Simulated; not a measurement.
# Unfolded bands of Ni₃Ge

Ni₃Ge, cubic, space group Pm3̄m (No. 221), with a = 3.530 Å. The primitive cell is four times as large as that of a simpler lattice with one atom a cell, if the elements that take turns on its sites are counted as one. Each dot is a state; its area is the share of a small-cell state that it holds at that k. Calculated with the LDA functional (a plane-wave cutoff of 420 eV and 10 × 10 × 10 k-points). Zero is the Fermi level. Labels are those of the small cell's zone, taken as ideal.

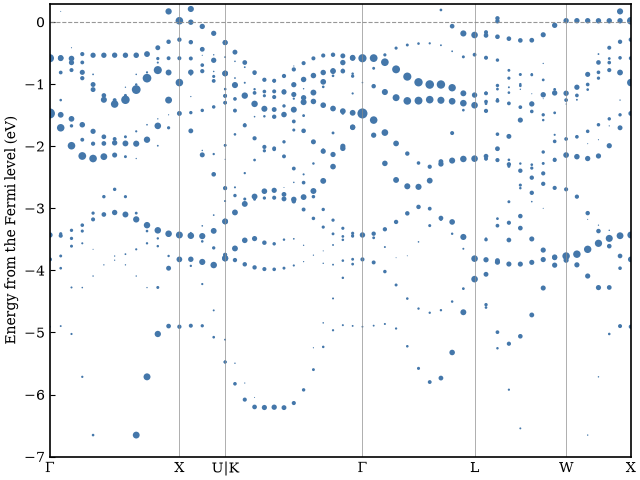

Levels that hold at least 0.8 of a state, those at one energy counted together, carry 19 % of the filled weight down to −5.0 eV, fragments under one half 52 %. Levels that share a state thus hold most of the filled weight in this range. Deeper bands aren't counted, and may be mixed less or more.

At this cell the functional itself gives a pressure of −8 GPa. Spin–orbit coupling is left out. Whether Ni₃Ge takes this structure at room conditions isn't tested here.

Cost of the run (SCF, states at listed k-points, bands and DOS, LDA, spin-polarised, Ni3Ge, 4 atoms, k-mesh 10×10×10, cutoff 420 eV, dense mesh 14×14×14): 24 s of wall time on 2 threads of Arm Neoverse V2, shared host.
